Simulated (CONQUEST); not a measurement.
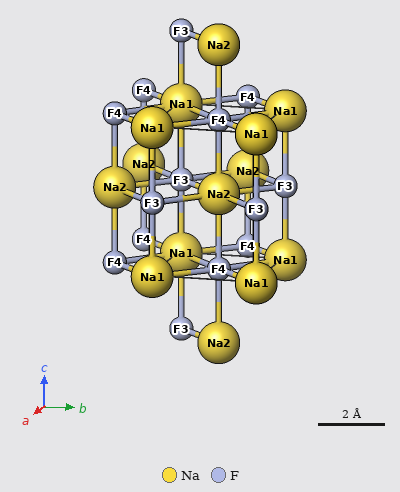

Fig. 1: The input geometry (ball-and-stick view of the cell of the calculation, seen slightly off an axis; bonded neighbours outside the cell are drawn too; atoms are numbered from 1 in the order of the input). Near neighbours in the crystal (not all of them lie inside the picture): Na has 6 F at 2.25 to 2.39 Å; F has 6 Na at 2.25 to 2.39 Å.

## Band-structure run, with input and output: NaF

The run: band-structure run of NaF (4 atoms in the cell). Method and program: Kohn-Sham DFT of a periodic cell, BP86, PseudoDojo NC PBE, no spin polarisation (CONQUEST 1.3).

The structure derives from an entry of the Crystallography Open Database. It belongs to a series of runs on one base structure; here: atoms moved at random by about 0.15 A.

The input:
```
IO.Title NaF
IO.Coordinates coords.dat
IO.FractionalAtomicCoords T
IO.Iprint 2
IO.Iprint_init 1
General.NumberOfSpecies 2
General.PseudopotentialType hamann
General.FunctionalType -106132
General.DifferentFunctional T
AtomMove.TypeOfRun static
AtomMove.FullStress T
Grid.GridCutoff 100
DM.SolutionMethod diagon
Diag.MPMesh F
Diag.kT 0.00183747
minE.SCTolerance 1e-6
Diag.SmearingType 1
Diag.MPOrder 1
SC.MaxIters 100
minE.SelfConsistent F
General.LoadRho T
Diag.KspaceLines T
Diag.NumKptLines 9
Diag.NumKpts 8
IO.writeDOS T
%block ChemicalSpeciesLabel
1 22.990 Na
2 19.000 F
%endblock
%block Diag.KpointLines
0.000000 0.000000 0.000000
0.000000 0.500000 0.000000
0.000000 0.500000 0.000000
0.500000 0.500000 0.000000
0.500000 0.500000 0.000000
0.000000 0.000000 0.000000
0.000000 0.000000 0.000000
0.000000 0.000000 0.500000
0.000000 0.000000 0.500000
0.000000 0.500000 0.500000
0.000000 0.500000 0.500000
0.500000 0.500000 0.500000
0.500000 0.500000 0.500000
0.000000 0.000000 0.500000
0.000000 0.500000 0.000000
0.000000 0.500000 0.500000
0.500000 0.500000 0.000000
0.500000 0.500000 0.500000
%endblock
```

Run as:
```bash
Conquest (self-consistent run, then this one in the same folder)
```

The program's output:
```
Simulation cell dimensions:     6.2001 a0 x     6.2001 a0 x     8.7683 a0

      Atomic coordinates (a0)
         Atom         X         Y         Z  Species
            1    0.1826    0.2148    8.7526        1
            2    3.2826    3.3148    4.3684        1
            3    0.3191    0.2621    4.3602        2
            4    3.4192    3.3621    8.7444        2
    Using
        This calculation includes non-local pseudopotentials,
         with a maximum core radius of     10.45701571

    Job title: NaF
    Job to be run: static calculation

    Ground state search:
      Support functions represented with PAO basis
      1:1 PAO to SF mapping
      Non-spin-polarised electrons
      Solving for the K matrix using diagonalisation
      Using order  1 Methfessel-Paxton smearing

    Integration grid size:     32 x   32 x   40

    Integration grid spacing:  0.194 a0 x 0.194 a0 x 0.219 a0

    Number of species:  2
    --------------------------------------------------------
    |   #  mass (au)  Charge (e)  SF Rad (a0)  NSF  Label  |
    --------------------------------------------------------
    |   1     22.990       9.000       10.741    5  Na     |
    |   2     19.000       7.000        4.823    4  F      |
    --------------------------------------------------------

    LibXC version:  6. 2. 2
    Using the GGA functional Becke 88
    Using the GGA functional Perdew 86

           radial cut-off to be used is taken to be max PAO cut-off radius for this species:   10.457016

           greatest ang. mom. for making density from PAOs:  1

           radial cut-off to be used is taken to be max PAO cut-off radius for this species:    4.420713

           greatest ang. mom. for making density from PAOs:  1
    Minimum blocs/proc is      640. Maximum blocs/proc is      640
    set_atom_dens: In set_atomic_density, electrons :      32.000000000000
 matrix_size & matrix_size_padH =           18          18

    Screened ion int: energy:    -114.585653388325 Ha

          Harris-Foulkes Energy            :      -140.950811863136892 Ha
          GroundState Energy (kT --> 0)    :      -140.950787191469033 Ha
          Free Energy (E-TS)               :      -140.950774855635132 Ha
          DFT Total Energy                 :      -140.707654689871390 Ha
          Total number of electrons        :        31.999985722600695
      | Number of electrons      =        31.999986
      |* band energy as 2Tr[K.H] =       -29.952553861694245 Ha
      |  screened ion-ion energy =      -114.585653388325028 Ha
      |  Ha correction           =        -1.960464883972348 Ha
      |  XC correction           =         5.547860270854726 Ha
      | GS Energy with kT -> 0   =      -140.950787191469033 Ha
      | Free Energy as E-TS      =      -140.950774855635132 Ha
      |* Harris-Foulkes energy   =      -140.950811863136892 Ha
      |* DFT total energy        =      -140.707654689871390 Ha
      |  estimated accuracy      =        -0.243157173265502 Ha
    get_E_and_F: Change in energy during last step of electronic optimisation:  0.00000E+00

    BIBLIOGRAPHY: Please consider citing the following references in the conquest.bib file

    CONQUEST:         Bowler2002pt, Miyazaki2004, Nakata2020
    Basis:            Bowler2019
    DM:               Bowler:2006xr
    Pseudopotentials: Hamann2013, Bowler2019
    XC references from LibXC:

    Warnings written to file Conquest_warnings; please check
```

Results in brief:

- outcome: converged
- space group (tolerance 0.01 Å): Cm (8)
- electrons treated: 32
- Fermi energy of the self-consistent step: −8.484 eV
- gap on the band path: 4.27 eV
- hardware: 1 thread of Intel Xeon (Granite Rapids), 16 GiB of memory available, shared host
- wall time: 2.9 s
- peak memory: 0.18 GiB

Notes:

Further notes kept with the run: read_and_write: Functional in input file differs to pseudopotential but proceeding: -106132 101. Points of doubt noted for this run: potential of other functional; small atomic basis.
